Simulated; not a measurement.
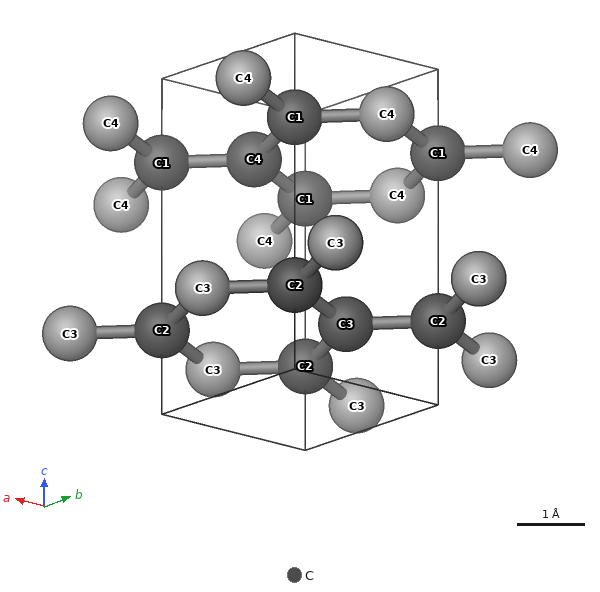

The structure as given in the input (ball-and-stick view of the cell of the calculation, seen at an oblique angle; neighbours outside the cell are drawn fainter; atoms are numbered from 1 in the order of the input). Near neighbours in the crystal (not all of them lie inside the picture): C has 3 C at 1.38 Å.

# C: geometry relaxation (part 1 of 3)

- system: C (4 atoms in the cell)
- method: DFT, PBE, dispersion d3bj, plane waves, PAW, no spin polarisation

The structure derives from a Materials Project entry. Some settings of this run were made unusual or wrong on purpose. Figures and captions count atoms from 1; the log counts them from 0 in places.

Input:
```yaml
crystal:
  lattice:
    - [2.3903148506, 0.0, 0.0]
    - [-1.1951574253, 2.0700733837, 0.0]
    - [0.0, 0.0, 5.8417774702]
  atoms:
    - { symbol: C, position: [0.0, 0.0, 0.7500024317] }
    - { symbol: C, position: [0.0, 0.0, 0.2499975683] }
    - { symbol: C, position: [0.3333333333, 0.6666666667, 0.2499976021] }
    - { symbol: C, position: [0.6666666667, 0.3333333333, 0.7500023979] }
basis:
  ecutwfc: 420
kpoints:
  mp_grid: { grid: [18, 18, 8] }
hamiltonian:
  xc: pbe
  dispersion: d3bj
scf:
  occupations: { method: gaussian, width: 0.1 }
  mixing: { algorithm: anderson, beta: 0.005, ndim: 1 }
  max_iter: 80
output:
  forces: true
  eigenvalues: true
  stress: true
relax:
  adjacent_minimum: "off"
  f_tol: 0.008
  max_steps: 50
  cell: { stress_tol: 0.08, p_target: 15.0 }
```

Hardware: 1 thread of Arm Neoverse V2, 24 GiB of memory available, shared host.

Command:
```bash
dft run input.yaml --threads 1 --pin off --max-ram 2560MiB --backend cpu --events-out ev --progress --plain --runs-dir out
```

The program's output:
```
Warning: the atoms were moved onto the symmetric positions of the space group found under crystal.symmetry.tolerance 1.0e-5 (fractional; no operation is sought that the atoms, as they stand in a round, miss by more than twice it, and no atom is moved by as much as it), and the run uses the moved positions. Before a round's move an operation carried an atom to 2.84e-5 Å from where it should land, the largest such distance. Atom 0 (counting from 0) moved farthest, by 1.42e-5 Å; the longest move in fractions of the cell, of whichever atom, is 0.24 of the tolerance, in 1 round. To run the atoms as typed, lower crystal.symmetry.tolerance until the operations that they miss are no longer found, or set crystal.symmetry.detect: false (a key that needs symmetry detection or time reversal refuses this as the deck is read). The positions used, in the order of the run's atom list: position: [0.0, 0.0, 0.75]; position: [0.0, 0.0, 0.25]; position: [0.3333333333333333, 0.6666666666666667, 0.24999999999999997]; position: [0.6666666666666667, 0.3333333333333333, 0.75]; The lattice was moved too: crystal.lattice keeps the space group found at crystal.symmetry.tolerance 1.0e-5 only nearly: the operation that it misses by the most changes a squared length by the fraction 3.11e-11. The run uses the lattice that is a stretch of the typed one, with no rotation, onto the one that keeps every operation to a double's rounding (on a very oblique basis the stretch itself rounds by more); the deck's lattice vector that moved farthest moved by 2.15e-11 Å. To run the lattice as typed, set crystal.symmetry.detect: false, as for the atoms. crystal.lattice made exact, in Å and degrees: [[2.390314850621474, 0.0, 0.0], [-1.195157425310737, 2.0700733836814025, 0.0], [0.0, 0.0, 5.8417774702]]. Pasted over the deck's crystal.lattice, beside positions in fractional coordinates, it runs the same cell (given as lengths and angles, that cell in the form's own orientation, a rigid turn of the misfit's size from the one run here, for which a checkpoint.post_process_only pass over this run's state can be refused: where this run relaxes nothing, give such a pass this deck's own crystal.lattice, as typed; behind a relaxation, as crystal.lattice, the state's own cell, identity.cell in its checkpoint.json), and a matrix so pasted ends this notice, except on a very skew basis of the lattice, where the rounding of the pasted numbers themselves can read as a misfit: the cell is then moved again, and that move is told again. The lattice as run is in this notice's lattice.as_run_ang field (Run.prep()["deck_notices"] in Python, the deck_notice line of an events file, deck_notices of dft run --dry-run=json, or deck_notices in record.json in the deck's checkpoint.write directory).
The last accepted step is kept in [file] (removed where the run ends without a failure and the disk answers)
Engine: dft, aarch64-unknown-linux-gnu
Pseudopotentials: kind: paw
Pseudopotential: C, paw, valence charge 4, recommended cutoff 420 eV (normal), C.paw
Functional definition: PBE
  parameter kappa = 0.804
  parameter beta = 0.06672455060314922
  exchange = pbe_x(kappa = kappa, mu = beta*pi^2/3)
  correlation = pbe_c(beta = beta)
Crystal: 4 atoms, lattice volume = 28.906 Å³
Basis set: ecut = 420 eV, 535 PW (Γ), exchange–correlation on 32×32×80 points (8 copies of the dense FFT grid, shifted against one another)
Bands: 12, of which v1, the nominal top of the filled ones, is band 8 counted from 1 (7 counted from 0)
Symmetry: 24 space group operations
Space group: P63/mmc (ITA 194), of the structure as read, at distance tolerance 3.1e-5 Å
k-points: 185 of 2592
Non-local potential: C, projectors of the file, l = 0: 2, l = 1: 2, l = 2: 1
PAW form: soft (Blöchl's): semilocal exchange-correlation on the pseudo side does not see the compensation charge
PAW one-centre angular grid: C, 110 points (default); XC on 64 Gauss nodes
Initial density: superposition of atomic densities (neutral atoms: chi_scale 0, normalization atom), corrected by the library's trained network
Initial wavefunctions: pseudopotential atomic-orbital guess
Functional: x = pbe(κ = 0.804, μ = 0.2195149727645171), c = pbe(β = 0.06672455060314922)
SCF iter   1: F=—  HF=-1003.928193 eV  |F-HF|=—  |Δ(HF+E_count)|=         —  Δρ=4.04e-3  dr2=2.57e-3  ethr=1.77e-3  ⟨swp⟩=5.0  Hψ=11816  notcnv=0
preconditioner: auto → Kerker (q_TF=auto, 2.472 Å⁻¹)  [metal: Δε(μ)=0.043 eV  Ē_g=16.729 eV  σ=0.100 eV  W_gap=0.23  n_scr=4 (ndim 1)  ℏωp=27.6 eV  f_vac=0.000  D(μ)=0.13/eV (n_scr^D=0)]
SCF iter   2: F=—  HF=-1003.928518 eV  |F-HF|=—  |Δ(HF+E_count)|=   3.26e-4  Δρ=3.93e-3  dr2=2.44e-3  ethr=1.61e-5  ⟨swp⟩=1.8  Hψ=4360  notcnv=0
SCF iter   3: F=—  HF=-1003.928530 eV  |F-HF|=—  |Δ(HF+E_count)|=   1.20e-5  Δρ=3.90e-3  dr2=2.40e-3  ethr=1.53e-5  ⟨swp⟩=1.0  Hψ=2220  notcnv=0
SCF iter   4: F=—  HF=-1003.928540 eV  |F-HF|=—  |Δ(HF+E_count)|=   9.95e-6  Δρ=3.88e-3  dr2=2.38e-3  ethr=1.50e-5  ⟨swp⟩=1.0  Hψ=2220  notcnv=0
SCF iter   5: F=—  HF=-1003.928550 eV  |F-HF|=—  |Δ(HF+E_count)|=   1.01e-5  Δρ=3.86e-3  dr2=2.35e-3  ethr=1.49e-5  ⟨swp⟩=1.0  Hψ=2220  notcnv=0
SCF iter   6: F=—  HF=-1003.928561 eV  |F-HF|=—  |Δ(HF+E_count)|=   1.05e-5  Δρ=3.84e-3  dr2=2.32e-3  ethr=1.47e-5  ⟨swp⟩=1.0  Hψ=2220  notcnv=0
SCF iter   7: F=—  HF=-1003.928571 eV  |F-HF|=—  |Δ(HF+E_count)|=   1.01e-5  Δρ=3.81e-3  dr2=2.29e-3  ethr=1.45e-5  ⟨swp⟩=1.0  Hψ=2222  notcnv=0
SCF iter   8: F=—  HF=-1003.928582 eV  |F-HF|=—  |Δ(HF+E_count)|=   1.09e-5  Δρ=3.79e-3  dr2=2.26e-3  ethr=1.43e-5  ⟨swp⟩=1.0  Hψ=2220  notcnv=0
SCF iter   9: F=—  HF=-1003.928592 eV  |F-HF|=—  |Δ(HF+E_count)|=   1.04e-5  Δρ=3.77e-3  dr2=2.23e-3  ethr=1.41e-5  ⟨swp⟩=1.0  Hψ=2220  notcnv=0
SCF iter  10: F=—  HF=-1003.928603 eV  |F-HF|=—  |Δ(HF+E_count)|=   1.05e-5  Δρ=3.75e-3  dr2=2.21e-3  ethr=1.40e-5  ⟨swp⟩=1.0  Hψ=2220  notcnv=0
SCF iter  11: F=—  HF=-1003.928613 eV  |F-HF|=—  |Δ(HF+E_count)|=   1.02e-5  Δρ=3.73e-3  dr2=2.18e-3  ethr=1.38e-5  ⟨swp⟩=1.0  Hψ=2220  notcnv=0
SCF iter  12: F=—  HF=-1003.928623 eV  |F-HF|=—  |Δ(HF+E_count)|=   1.02e-5  Δρ=3.71e-3  dr2=2.15e-3  ethr=1.36e-5  ⟨swp⟩=1.0  Hψ=2221  notcnv=0
SCF iter  13: F=—  HF=-1003.928633 eV  |F-HF|=—  |Δ(HF+E_count)|=   1.02e-5  Δρ=3.68e-3  dr2=2.13e-3  ethr=1.35e-5  ⟨swp⟩=1.0  Hψ=2221  notcnv=0
SCF iter  14: F=—  HF=-1003.928644 eV  |F-HF|=—  |Δ(HF+E_count)|=   1.02e-5  Δρ=3.66e-3  dr2=2.10e-3  ethr=1.33e-5  ⟨swp⟩=1.0  Hψ=2220  notcnv=0
SCF iter  15: F=—  HF=-1003.928654 eV  |F-HF|=—  |Δ(HF+E_count)|=   1.03e-5  Δρ=3.64e-3  dr2=2.07e-3  ethr=1.31e-5  ⟨swp⟩=1.0  Hψ=2221  notcnv=0
SCF iter  16: F=—  HF=-1003.928664 eV  |F-HF|=—  |Δ(HF+E_count)|=   1.02e-5  Δρ=3.62e-3  dr2=2.05e-3  ethr=1.30e-5  ⟨swp⟩=1.0  Hψ=2222  notcnv=0
SCF iter  17: F=—  HF=-1003.928674 eV  |F-HF|=—  |Δ(HF+E_count)|=   1.04e-5  Δρ=3.60e-3  dr2=2.02e-3  ethr=1.28e-5  ⟨swp⟩=1.0  Hψ=2222  notcnv=0
SCF iter  18: F=—  HF=-1003.928684 eV  |F-HF|=—  |Δ(HF+E_count)|=   9.95e-6  Δρ=3.58e-3  dr2=2.00e-3  ethr=1.27e-5  ⟨swp⟩=1.0  Hψ=2221  notcnv=0
SCF iter  19: F=—  HF=-1003.928694 eV  |F-HF|=—  |Δ(HF+E_count)|=   9.95e-6  Δρ=3.56e-3  dr2=1.98e-3  ethr=1.25e-5  ⟨swp⟩=1.0  Hψ=2220  notcnv=0
SCF iter  20: F=—  HF=-1003.928704 eV  |F-HF|=—  |Δ(HF+E_count)|=   9.87e-6  Δρ=3.54e-3  dr2=1.95e-3  ethr=1.23e-5  ⟨swp⟩=1.0  Hψ=2220  notcnv=0
SCF iter  21: F=—  HF=-1003.928714 eV  |F-HF|=—  |Δ(HF+E_count)|=   9.78e-6  Δρ=3.52e-3  dr2=1.93e-3  ethr=1.22e-5  ⟨swp⟩=1.0  Hψ=2220  notcnv=0
SCF iter  22: F=—  HF=-1003.928724 eV  |F-HF|=—  |Δ(HF+E_count)|=   9.87e-6  Δρ=3.50e-3  dr2=1.91e-3  ethr=1.21e-5  ⟨swp⟩=1.0  Hψ=2220  notcnv=0
SCF iter  23: F=—  HF=-1003.928734 eV  |F-HF|=—  |Δ(HF+E_count)|=   9.75e-6  Δρ=3.48e-3  dr2=1.88e-3  ethr=1.19e-5  ⟨swp⟩=1.0  Hψ=2221  notcnv=0
SCF iter  24: F=—  HF=-1003.928743 eV  |F-HF|=—  |Δ(HF+E_count)|=   9.82e-6  Δρ=3.46e-3  dr2=1.86e-3  ethr=1.18e-5  ⟨swp⟩=1.0  Hψ=2220  notcnv=0
SCF iter  25: F=—  HF=-1003.928753 eV  |F-HF|=—  |Δ(HF+E_count)|=   9.76e-6  Δρ=3.44e-3  dr2=1.84e-3  ethr=1.16e-5  ⟨swp⟩=1.0  Hψ=2222  notcnv=0
SCF iter  26: F=—  HF=-1003.928763 eV  |F-HF|=—  |Δ(HF+E_count)|=   9.75e-6  Δρ=3.42e-3  dr2=1.82e-3  ethr=1.15e-5  ⟨swp⟩=1.0  Hψ=2220  notcnv=0
SCF iter  27: F=—  HF=-1003.928772 eV  |F-HF|=—  |Δ(HF+E_count)|=   9.30e-6  Δρ=3.41e-3  dr2=1.79e-3  ethr=1.13e-5  ⟨swp⟩=1.0  Hψ=2220  notcnv=0
SCF iter  28: F=—  HF=-1003.928782 eV  |F-HF|=—  |Δ(HF+E_count)|=   9.68e-6  Δρ=3.39e-3  dr2=1.77e-3  ethr=1.12e-5  ⟨swp⟩=1.0  Hψ=2220  notcnv=0
SCF iter  29: F=—  HF=-1003.928791 eV  |F-HF|=—  |Δ(HF+E_count)|=   9.41e-6  Δρ=3.37e-3  dr2=1.75e-3  ethr=1.11e-5  ⟨swp⟩=1.0  Hψ=2222  notcnv=0
SCF iter  30: F=—  HF=-1003.928801 eV  |F-HF|=—  |Δ(HF+E_count)|=   9.56e-6  Δρ=3.35e-3  dr2=1.73e-3  ethr=1.09e-5  ⟨swp⟩=1.0  Hψ=2221  notcnv=0
SCF iter  31: F=—  HF=-1003.928836 eV  |F-HF|=—  |Δ(HF+E_count)|=   3.55e-5  Δρ=3.33e-3  dr2=1.71e-3  ethr=6.25e-6  ⟨swp⟩=1.2  Hψ=5801  notcnv=0
Mixer restart at iter 31: flushing history
iteration 31: the SCF's residuals had fallen too slowly under its mixing. It goes on by minimising its free energy, and can end on another state than longer mixing would; under `scf.algorithm: density_mixing` no SCF does so, but by `scf.convergence.dm_fallback`
SCF iter  32: F=—  HF=-1003.930175 eV  |F-HF|=—  |Δ(HF+E_count)|=   1.34e-3  Δρ=9.54e-4  dr2=2.02e-4  ethr=6.25e-6  ⟨swp⟩=3.1  Hψ=23701  notcnv=0
SCF iter  33: F=—  HF=-1003.930123 eV  |F-HF|=—  |Δ(HF+E_count)|=   5.15e-5  Δρ=1.05e-4  dr2=2.04e-6  ethr=1.26e-6  ⟨swp⟩=2.1  Hψ=10585  notcnv=0
SCF iter  34: F=-1003.930123 eV  HF=-1003.930123 eV  |F-HF|=3.47e-9  |Δ(HF+E_count)|=   2.27e-7  Δρ=6.77e-6  dr2=8.72e-9  ethr=6.25e-10  ⟨swp⟩=3.8  Hψ=8500  notcnv=0
SCF iter  35: F=-1003.930123 eV  HF=-1003.930123 eV  |F-HF|=3.47e-9  |Δ(HF+E_count)|=  3.07e-12  Δρ=6.77e-6  dr2=8.72e-9  ethr=5.45e-11  ⟨swp⟩=2.3  Hψ=8795  notcnv=0
SCF 1 converged in 35 iterations: F = -1003.930123 eV  dr2 = 8.72e-9
  greatest PAW one-centre occupation: 0.695 electrons in one spin orbital (limit 2), on the C atom at site 1 (counted from 0), in its partial waves of l = 0
relax step   1: F+E_penalty+E_count = -1003.93012298 eV  Δ(F+E_penalty+E_count) = +0.000e0 eV  max|allowed force component| = 3.978e-16 eV/Å  Δτ_max = 0.0000 Å  P = +39.438 GPa  Ω = 28.906 Å³  (35 SCF iters, dr2 threshold 1.00e-7 eV, accepted)
Crystal: 4 atoms, lattice volume = 28.372 Å³
Basis set: ecut = 420 eV, 541 PW (Γ), exchange–correlation on 32×32×80 points (8 copies of the dense FFT grid, shifted against one another)
Initial density: handed on by an earlier stage of this run
Initial wavefunctions: those handed on with the density
iter 1 solved again at ethr=5.52e-5 eV; its pass at ethr=3.10e-3 eV (dr2=8.84e-3 eV) is discarded
SCF iter   1: F=—  HF=-1004.010964 eV  |F-HF|=—  |Δ(HF+E_count)|=         —  Δρ=8.99e-3  dr2=8.42e-3  ethr=5.52e-5  ⟨swp⟩=1.7  Hψ=18708  notcnv=0
preconditioner: auto → Kerker (q_TF=auto, 2.480 Å⁻¹)  [metal: Δε(μ)=0.060 eV  Ē_g=16.367 eV  σ=0.100 eV  W_gap=0.32  n_scr=4 (ndim 1)  ℏωp=27.9 eV  f_vac=0.000  D(μ)=0.09/eV (n_scr^D=0)]
SCF iter   2: F=—  HF=-1004.010963 eV  |F-HF|=—  |Δ(HF+E_count)|=   9.59e-7  Δρ=8.96e-3  dr2=8.37e-3  ethr=5.26e-5  ⟨swp⟩=1.0  Hψ=2220  notcnv=0
SCF iter   3: F=—  HF=-1004.010968 eV  |F-HF|=—  |Δ(HF+E_count)|=   5.78e-6  Δρ=8.92e-3  dr2=8.29e-3  ethr=5.23e-5  ⟨swp⟩=1.0  Hψ=2220  notcnv=0
SCF iter   4: F=—  HF=-1004.010976 eV  |F-HF|=—  |Δ(HF+E_count)|=   7.55e-6  Δρ=8.88e-3  dr2=8.22e-3  ethr=5.18e-5  ⟨swp⟩=1.0  Hψ=2220  notcnv=0
SCF iter   5: F=—  HF=-1004.010984 eV  |F-HF|=—  |Δ(HF+E_count)|=   8.27e-6  Δρ=8.84e-3  dr2=8.14e-3  ethr=5.14e-5  ⟨swp⟩=1.0  Hψ=2220  notcnv=0
SCF iter   6: F=—  HF=-1004.010993 eV  |F-HF|=—  |Δ(HF+E_count)|=   8.46e-6  Δρ=8.80e-3  dr2=8.06e-3  ethr=5.09e-5  ⟨swp⟩=1.0  Hψ=2220  notcnv=0
SCF iter   7: F=—  HF=-1004.011001 eV  |F-HF|=—  |Δ(HF+E_count)|=   8.51e-6  Δρ=8.76e-3  dr2=7.99e-3  ethr=5.04e-5  ⟨swp⟩=1.0  Hψ=2220  notcnv=0
SCF iter   8: F=—  HF=-1004.011010 eV  |F-HF|=—  |Δ(HF+E_count)|=   8.90e-6  Δρ=8.72e-3  dr2=7.91e-3  ethr=4.99e-5  ⟨swp⟩=1.0  Hψ=2220  notcnv=0
SCF iter   9: F=—  HF=-1004.011019 eV  |F-HF|=—  |Δ(HF+E_count)|=   8.67e-6  Δρ=8.68e-3  dr2=7.84e-3  ethr=4.95e-5  ⟨swp⟩=1.0  Hψ=2220  notcnv=0
SCF iter  10: F=—  HF=-1004.011028 eV  |F-HF|=—  |Δ(HF+E_count)|=   8.68e-6  Δρ=8.64e-3  dr2=7.77e-3  ethr=4.90e-5  ⟨swp⟩=1.0  Hψ=2220  notcnv=0
SCF iter  11: F=—  HF=-1004.011036 eV  |F-HF|=—  |Δ(HF+E_count)|=   8.95e-6  Δρ=8.60e-3  dr2=7.70e-3  ethr=4.86e-5  ⟨swp⟩=1.0  Hψ=2220  notcnv=0
SCF iter  12: F=—  HF=-1004.011045 eV  |F-HF|=—  |Δ(HF+E_count)|=   8.54e-6  Δρ=8.57e-3  dr2=7.63e-3  ethr=4.81e-5  ⟨swp⟩=1.0  Hψ=2220  notcnv=0
SCF iter  13: F=—  HF=-1004.011054 eV  |F-HF|=—  |Δ(HF+E_count)|=   8.73e-6  Δρ=8.53e-3  dr2=7.56e-3  ethr=4.77e-5  ⟨swp⟩=1.0  Hψ=2220  notcnv=0
SCF iter  14: F=—  HF=-1004.011062 eV  |F-HF|=—  |Δ(HF+E_count)|=   8.63e-6  Δρ=8.49e-3  dr2=7.49e-3  ethr=4.72e-5  ⟨swp⟩=1.0  Hψ=2220  notcnv=0
SCF iter  15: F=—  HF=-1004.011071 eV  |F-HF|=—  |Δ(HF+E_count)|=   8.91e-6  Δρ=8.45e-3  dr2=7.42e-3  ethr=4.68e-5  ⟨swp⟩=1.0  Hψ=2220  notcnv=0
SCF iter  16: F=—  HF=-1004.011080 eV  |F-HF|=—  |Δ(HF+E_count)|=   8.74e-6  Δρ=8.41e-3  dr2=7.35e-3  ethr=4.64e-5  ⟨swp⟩=1.0  Hψ=2220  notcnv=0
SCF iter  17: F=—  HF=-1004.011088 eV  |F-HF|=—  |Δ(HF+E_count)|=   8.35e-6  Δρ=8.38e-3  dr2=7.28e-3  ethr=4.59e-5  ⟨swp⟩=1.0  Hψ=2220  notcnv=0
SCF iter  18: F=—  HF=-1004.011097 eV  |F-HF|=—  |Δ(HF+E_count)|=   8.82e-6  Δρ=8.34e-3  dr2=7.21e-3  ethr=4.55e-5  ⟨swp⟩=1.0  Hψ=2220  notcnv=0
SCF iter  19: F=—  HF=-1004.011106 eV  |F-HF|=—  |Δ(HF+E_count)|=   8.43e-6  Δρ=8.30e-3  dr2=7.15e-3  ethr=4.51e-5  ⟨swp⟩=1.0  Hψ=2220  notcnv=0
SCF iter  20: F=—  HF=-1004.011114 eV  |F-HF|=—  |Δ(HF+E_count)|=   8.26e-6  Δρ=8.26e-3  dr2=7.08e-3  ethr=4.47e-5  ⟨swp⟩=1.0  Hψ=2220  notcnv=0
SCF iter  21: F=—  HF=-1004.011122 eV  |F-HF|=—  |Δ(HF+E_count)|=   8.04e-6  Δρ=8.23e-3  dr2=7.01e-3  ethr=4.42e-5  ⟨swp⟩=1.0  Hψ=2220  notcnv=0
SCF iter  22: F=—  HF=-1004.011130 eV  |F-HF|=—  |Δ(HF+E_count)|=   7.87e-6  Δρ=8.19e-3  dr2=6.95e-3  ethr=4.38e-5  ⟨swp⟩=1.0  Hψ=2220  notcnv=0
SCF iter  23: F=—  HF=-1004.011138 eV  |F-HF|=—  |Δ(HF+E_count)|=   8.24e-6  Δρ=8.15e-3  dr2=6.89e-3  ethr=4.34e-5  ⟨swp⟩=1.0  Hψ=2220  notcnv=0
SCF iter  24: F=—  HF=-1004.011146 eV  |F-HF|=—  |Δ(HF+E_count)|=   7.70e-6  Δρ=8.12e-3  dr2=6.82e-3  ethr=4.30e-5  ⟨swp⟩=1.0  Hψ=2220  notcnv=0
SCF iter  25: F=—  HF=-1004.011154 eV  |F-HF|=—  |Δ(HF+E_count)|=   8.02e-6  Δρ=8.08e-3  dr2=6.76e-3  ethr=4.26e-5  ⟨swp⟩=1.0  Hψ=2220  notcnv=0
SCF iter  26: F=—  HF=-1004.011162 eV  |F-HF|=—  |Δ(HF+E_count)|=   8.01e-6  Δρ=8.04e-3  dr2=6.70e-3  ethr=4.22e-5  ⟨swp⟩=1.0  Hψ=2220  notcnv=0
SCF iter  27: F=—  HF=-1004.011170 eV  |F-HF|=—  |Δ(HF+E_count)|=   7.88e-6  Δρ=8.01e-3  dr2=6.64e-3  ethr=4.19e-5  ⟨swp⟩=1.0  Hψ=2220  notcnv=0
SCF iter  28: F=—  HF=-1004.011178 eV  |F-HF|=—  |Δ(HF+E_count)|=   8.00e-6  Δρ=7.97e-3  dr2=6.57e-3  ethr=4.15e-5  ⟨swp⟩=1.0  Hψ=2220  notcnv=0
SCF iter  29: F=—  HF=-1004.011186 eV  |F-HF|=—  |Δ(HF+E_count)|=   7.89e-6  Δρ=7.94e-3  dr2=6.51e-3  ethr=4.11e-5  ⟨swp⟩=1.0  Hψ=2220  notcnv=0
SCF iter  30: F=—  HF=-1004.011193 eV  |F-HF|=—  |Δ(HF+E_count)|=   7.86e-6  Δρ=7.90e-3  dr2=6.45e-3  ethr=4.07e-5  ⟨swp⟩=1.0  Hψ=2220  notcnv=0
SCF iter  31: F=—  HF=-1004.011180 eV  |F-HF|=—  |Δ(HF+E_count)|=   1.33e-5  Δρ=7.87e-3  dr2=6.40e-3  ethr=6.25e-6  ⟨swp⟩=1.1  Hψ=5557  notcnv=0
Mixer restart at iter 31: flushing history
iteration 31: the SCF's residuals had fallen too slowly under its mixing. It goes on by minimising its free energy, and can end on another state than longer mixing would; under `scf.algorithm: density_mixing` no SCF does so, but by `scf.convergence.dm_fallback`
SCF iter  32: F=—  HF=-1004.012295 eV  |F-HF|=—  |Δ(HF+E_count)|=   1.12e-3  Δρ=1.26e-3  dr2=4.67e-4  ethr=6.25e-6  ⟨swp⟩=3.1  Hψ=23848  notcnv=0
SCF iter  33: F=—  HF=-1004.012097 eV  |F-HF|=—  |Δ(HF+E_count)|=   1.98e-4  Δρ=2.86e-4  dr2=1.88e-5  ethr=2.92e-6  ⟨swp⟩=2.9  Hψ=11898  notcnv=0
SCF iter  34: F=—  HF=-1004.012093 eV  |F-HF|=—  |Δ(HF+E_count)|=   4.47e-6  Δρ=6.01e-5  dr2=7.37e-7  ethr=1.17e-7  ⟨swp⟩=1.9  Hψ=9341  notcnv=0
SCF iter  35: F=-1004.012093 eV  HF=-1004.012093 eV  |F-HF|=8.86e-10  |Δ(HF+E_count)|=   2.01e-7  Δρ=3.06e-6  dr2=1.44e-9  ethr=2.50e-9  ⟨swp⟩=3.1  Hψ=7930  notcnv=0
SCF iter  36: F=-1004.012093 eV  HF=-1004.012093 eV  |F-HF|=8.79e-10  |Δ(HF+E_count)|=  1.48e-12  Δρ=3.05e-6  dr2=1.43e-9  ethr=9.03e-12  ⟨swp⟩=1.4  Hψ=8097  notcnv=0
SCF 2 converged in 36 iterations: F = -1004.012093 eV  dr2 = 1.43e-9
  greatest PAW one-centre occupation: 0.685 electrons in one spin orbital (limit 2), on the C atom at site 1 (counted from 0), in its partial waves of l = 0
```

The run behind this (4 atoms in its input) took 1.8 min (wall time) on one thread of Arm Neoverse V2. The machine was shared, so the time is rough. The program was a development build.
